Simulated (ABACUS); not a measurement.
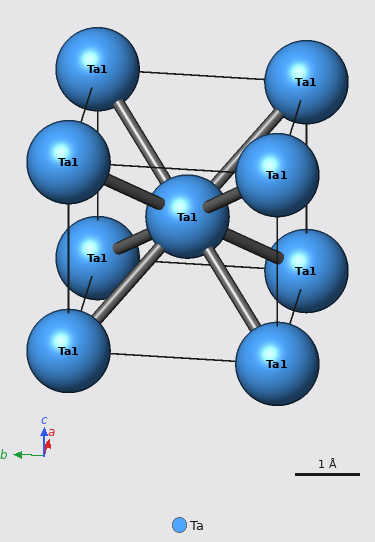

**Figure 1.** The structure as given in the input (ball-and-stick view of the cell 2 times as large as that of the calculation, set on its symmetry axes, seen at an oblique angle; atoms are numbered from 1 in the order of the input).

# Ta: geometry relaxation (part 1 of 3)

Ta (Im-3m, 1 atom in the cell), computed with Kohn-Sham DFT of a periodic cell, PBE, unnamed-code NC PBE, no spin polarisation (ABACUS 3.10.1).

The structure derives from an entry of the Crystallography Open Database.

## The input
```
INPUT_PARAMETERS
suffix              Ta
calculation         cell-relax
basis_type          lcao
pseudo_dir          ./
orbital_dir         ./
latname             bcc
symmetry            1
dft_functional      pbe
ecutwfc             100
pseudo_rcut         10
nspin               1
nbands              18
ks_solver           genelpa
smearing_method     fd
smearing_sigma      0.00367493
scf_thr             1e-07
scf_nmax            100
mixing_type         broyden
mixing_beta         0.7
cal_force           1
cal_stress          1
out_mul             1
relax_nmax          60
force_thr_ev        0.01
relax_method        cg
out_stru            1
stress_thr          0.2
```

## File STRU
```
ATOMIC_SPECIES
Ta 180.9479 Ta.upf

NUMERICAL_ORBITAL
Ta_confined-atom_7au_3s2p2d2f.orb

LATTICE_CONSTANT
6.2409339101

ATOMIC_POSITIONS
Direct

Ta
0.0
1
0.0000000000 0.0000000000 0.0000000000 1 1 1
```

## File KPT
```
K_POINTS
0
Gamma
10 10 10 0 0 0
```

Launched with:
```bash
OMP_NUM_THREADS=1 mpirun -np 4 abacus > log
```

## Log
```
ABACUS v3.10.1

               Atomic-orbital Based Ab-initio Computation at UStc

 ------------------------------------------------------------------------------------

 READING GENERAL INFORMATION
                           global_out_dir = OUT.Ta/
                           global_in_card = INPUT
                               pseudo_dir = ./
                              orbital_dir = ./
                                    DSIZE = 4
                                    GSIZE = 1

 READING UNITCELL INFORMATION
                                    ntype = 1
                  lattice constant (Bohr) = 6.24093
              lattice constant (Angstrom) = 3.30256

 READING ATOM TYPE 1
                               atom label = Ta
                      L=0, number of zeta = 3
                      L=1, number of zeta = 2
                      L=2, number of zeta = 2
                      L=3, number of zeta = 2
             number of atom for this type = 1

                        TOTAL ATOM NUMBER = 1
DIRECT COORDINATES
    atom                   x                   y                   z     mag                  vx                  vy                  vz
taud_Ta1            0.0000000000        0.0000000000        0.0000000000  0.0000        0.0000000000        0.0000000000        0.0000000000

                          Volume (Bohr^3) = 121.54
                             Volume (A^3) = 18.0103

 Lattice vectors: (Cartesian coordinate: in unit of a_0)
                 +0.5                +0.5                +0.5
                 -0.5                +0.5                +0.5
                 -0.5                -0.5                +0.5
 Reciprocal vectors: (Cartesian coordinate: in unit of 2 pi/a_0)
                   +1                  -0                  +1
                   -1                  +1                  -0
                   +0                  -1                  +1
 The esolver type has been set to : ksdft_lcao

                PAO radial cut off (Bohr) = 10

 Read in pseudopotential file is Ta.upf
                     pseudopotential type = NC
          exchange-correlation functional = PBE
                 nonlocal core correction = 1
                        valence electrons = 27
                                     lmax = 3
                           number of zeta = 5
                     number of projectors = 8
                           L of projector = 0
                           L of projector = 0
                           L of projector = 1
                           L of projector = 1
                           L of projector = 2
                           L of projector = 2
                           L of projector = 3
                           L of projector = 3
     initial pseudo atomic orbital number = 17

 SETUP THE ELECTRONS NUMBER
            electron number of element Ta = 27
      total electron number of element Ta = 27
            AUTOSET number of electrons:  = 27
                           occupied bands = 14
                                   NLOCAL = 33
                                   NBANDS = 18
                                   NBANDS = 18
                                   NLOCAL = 33

%%%%%%%%%%%%%%%%%%%%%%%%%%%%%%%%%%%%%%%%%%%%%%%%%%%%%%%%%%%%%%%%%%%%%%%%%%%%%%%%%%%%%%%%%%%%%%%%%%%%%%%%%%
 Warning: the number of valence electrons in pseudopotential > 5 for Ta: [Xe] 4f14 5d3 6s2
 Pseudopotentials with additional electrons can yield (more) accurate outcomes, but may be less efficient.
 If you're confident that your chosen pseudopotential is appropriate, you can safely ignore this warning.
%%%%%%%%%%%%%%%%%%%%%%%%%%%%%%%%%%%%%%%%%%%%%%%%%%%%%%%%%%%%%%%%%%%%%%%%%%%%%%%%%%%%%%%%%%%%%%%%%%%%%%%%%%

 SETUP THE PLANE WAVE BASIS
 energy cutoff for charge/potential (unit:Ry) = 400
            fft grid for charge/potential = [ 36, 36, 36 ]
                        fft grid division = [ 3, 3, 3 ]
        big fft grid for charge/potential = [ 12, 12, 12 ]
                                     nbxx = 432
                                     nrxx = 11664

 SETUP PLANE WAVES FOR CHARGE/POTENTIAL
                    number of plane waves = 16415
                         number of sticks = 875

 PARALLEL PW FOR CHARGE/POTENTIAL
     PROC   COLUMNS(POT)             PW
        1            218           4103
        2            219           4104
        3            219           4104
        4            219           4104
 --------------- sum -------------------
        4            875          16415
                            number of |g| = 181
                                  max |g| = 394
                                  min |g| = 2

----------- Double Check Mixing Parameters Begin ------------
mixing_type: broyden
mixing_beta: 0.7
mixing_gg0: 1
mixing_gg0_min: 0.1
mixing_ndim: 8
----------- Double Check Mixing Parameters End ------------

 LATTICE VECTORS: (CARTESIAN COORDINATE: IN UNIT OF A0)
                 +0.5                +0.5                +0.5
                 -0.5                +0.5                +0.5
                 -0.5                -0.5                +0.5
                       right hand lattice = 1
                                   NORM_A = 0.866025
                                   NORM_B = 0.866025
                                   NORM_C = 0.866025
                           ALPHA (DEGREE) = 70.5288
                           BETA  (DEGREE) = 109.471
                           GAMMA (DEGREE) = 70.5288

 The lattice vectors have been changed (STRU_SIMPLE.cif)

(for optimal symmetric configuration:)
                             BRAVAIS TYPE = 2
                     BRAVAIS LATTICE NAME = 02. Cubic I (body-centered)
                                    ibrav = 2
                                    IBRAV = 2
                                  BRAVAIS = BODY CENTERED CUBIC
                       LATTICE CONSTANT A = 1
Original cell was already a primitive cell.
                        ROTATION MATRICES = 48
              PURE POINT GROUP OPERATIONS = 48
                   SPACE GROUP OPERATIONS = 48
                              POINT GROUP = O_h
               POINT GROUP IN SPACE GROUP = O_h

 SETUP K-POINTS
                                    nspin = 1
                   Input type of k points = Monkhorst-Pack(Gamma)
                                   nkstot = 1000
                       right hand lattice = 1
(for reciprocal lattice: )
                             BRAVAIS TYPE = 3
                     BRAVAIS LATTICE NAME = 03. Cubic F (face-centered)
                                    ibrav = 3
                       right hand lattice = 1
(for k-lattice: )
                             BRAVAIS TYPE = 3
                     BRAVAIS LATTICE NAME = 03. Cubic F (face-centered)
                                    ibrav = 3
                       right hand lattice = 1
                        ROTATION MATRICES = 48
                               nkstot_ibz = 47
K-POINTS REDUCTION ACCORDING TO SYMMETRY
     IBZ    DIRECT_X    DIRECT_Y    DIRECT_Z  WEIGHT  ibz2bz
       1  0.00000000  0.00000000  0.00000000  0.0010       0
       2  0.10000000  0.10000000  0.00000000  0.0120       1
       3  0.20000000  0.20000000  0.00000000  0.0120       2
       4  0.30000000  0.30000000  0.00000000  0.0120       3
       5  0.40000000  0.40000000  0.00000000  0.0120       4
       6  0.50000000  0.50000000  0.00000000  0.0060       5
       7  0.10000000  0.20000000  0.10000000  0.0240      12
       8  0.20000000  0.30000000  0.10000000  0.0480      13
       9  0.30000000  0.40000000  0.10000000  0.0480      14
      10  0.40000000  0.50000000  0.10000000  0.0480      15
      11  0.20000000  0.40000000  0.20000000  0.0240      24
      12  0.30000000  0.50000000  0.20000000  0.0480      25
      13  0.40000000 -0.20000000  0.40000000  0.0240      26
      14  0.40000000 -0.30000000  0.30000000  0.0240      36
      15  0.10000000  0.10000000  0.10000000  0.0060     111
      16  0.20000000  0.20000000  0.10000000  0.0240     112
      17  0.30000000  0.30000000  0.10000000  0.0240     113
      18  0.40000000  0.40000000  0.10000000  0.0240     114
      19  0.50000000  0.50000000  0.10000000  0.0120     115
      20  0.20000000  0.30000000  0.20000000  0.0240     123
      21  0.30000000  0.40000000  0.20000000  0.0480     124
      22  0.40000000  0.50000000  0.20000000  0.0480     125
      23  0.10000000  0.30000000  0.10000000  0.0080     131
      24  0.30000000  0.50000000  0.30000000  0.0240     135
      25  0.40000000 -0.30000000  0.40000000  0.0240     136
      26  0.20000000  0.40000000  0.10000000  0.0240     141
      27  0.30000000  0.50000000  0.10000000  0.0240     151
      28  0.20000000  0.50000000  0.20000000  0.0240     152
      29  0.40000000 -0.10000000  0.40000000  0.0120     161
      30  0.40000000 -0.20000000  0.30000000  0.0480     162
[... 17 further k points ...]

                               nkstot now = 47
[... K-POINTS DIRECT COORDINATES: 47 rows ...]

           k-point number in this process = 47
       minimum distributed K point number = 47
[... stars of the k points ...]

[... K-POINTS CARTESIAN COORDINATES: 47 rows ...]

[... K-POINTS DIRECT COORDINATES: 47 rows ...]

 SETUP PLANE WAVES FOR WAVE FUNCTIONS
     energy cutoff for wavefunc (unit:Ry) = 100
              fft grid for wave functions = [ 36, 36, 36 ]
                    number of plane waves = 3055
                         number of sticks = 283

 PARALLEL PW FOR WAVE FUNCTIONS
     PROC   COLUMNS(POT)             PW
        1             70            764
        2             71            764
        3             71            763
        4             71            764
 --------------- sum -------------------
        4            283           3055

 SET NONLOCAL PSEUDOPOTENTIAL PROJECTORS
 max number of nonlocal projetors among all species is 8

 -------------------------------------------
 STEP OF RELAXATION : 1
 -------------------------------------------

 SETUP SEARCHING RADIUS FOR PROGRAM TO SEARCH ADJACENT ATOMS
                  longest orb rcut (Bohr) = 7
   longest nonlocal projector rcut (Bohr) = 2.34
                     search radius (Bohr) = 18.7
              searching radius is (Bohr)) = 18.7
         searching radius unit is (Bohr)) = 6.24
                         PeriodicBoundary = 1
                        Radius(unit:lat0) = 2.99
                                   glayer = [ 6, 6, 6 ]
                             glayer_minus = [ 5, 5, 5 ]

Find the coordinate range of the input atom(unit:lat0).
                                  min_tau = [ -7.5, -7.5, -7.5 ]
                                  max_tau = [ 7.5, 7.5, 7.5 ]
                                BoxNumber = [ 11, 11, 11 ]

 SETUP EXTENDED REAL SPACE GRID FOR GRID INTEGRATION
                          real space grid = [ 36, 36, 36 ]
                 big cell numbers in grid = [ 12, 12, 12 ]
             meshcell numbers in big cell = [ 3, 3, 3 ]
                        extended fft grid = [ 20, 20, 20 ]
                dimension of extened grid = [ 53, 53, 53 ]
                            UnitCellTotal = 125
              Atom number in sub-FFT-grid = 1
    Local orbitals number in sub-FFT-grid = 33
                                ParaV.nnr = 43061
                                 init_chg = atomic

 LCAO ALGORITHM --------------- ION=   1  ELEC=   1--------------------------------

 Density error is 0.0234853968095
----------------------------------------------------------
     Energy           Rydberg                 eV
----------------------------------------------------------
 E_KohnSham     -592.9017546607      -8066.8422175833
 E_Harris       -596.0246546978      -8109.3314523731
 E_Fermi        1.9881420082         27.0500597449
----------------------------------------------------------

 LCAO ALGORITHM --------------- ION=   1  ELEC=   2--------------------------------

 Density error is 0.00564168683128
----------------------------------------------------------
     Energy           Rydberg                 eV
----------------------------------------------------------
 E_KohnSham     -592.9065594117      -8066.9075895745
 E_Harris       -592.7972707914      -8065.4206416122
 E_Fermi        1.9685166357         26.7830428538
----------------------------------------------------------

 LCAO ALGORITHM --------------- ION=   1  ELEC=   3--------------------------------

 Density error is 0.00174397924006
----------------------------------------------------------
     Energy           Rydberg                 eV
----------------------------------------------------------
 E_KohnSham     -592.9065852053      -8066.9079405146
 E_Harris       -592.9469310321      -8067.4568736501
 E_Fermi        1.9686239293         26.7845026570
----------------------------------------------------------

 LCAO ALGORITHM --------------- ION=   1  ELEC=   4--------------------------------

 Density error is 8.5721039672e-05
----------------------------------------------------------
     Energy           Rydberg                 eV
----------------------------------------------------------
 E_KohnSham     -592.9065864953      -8066.9079580665
 E_Harris       -592.9043296300      -8066.8772518378
 E_Fermi        1.9680904385         26.7772441427
----------------------------------------------------------

 LCAO ALGORITHM --------------- ION=   1  ELEC=   5--------------------------------

 Density error is 8.60476044655e-06
----------------------------------------------------------
     Energy           Rydberg                 eV
```
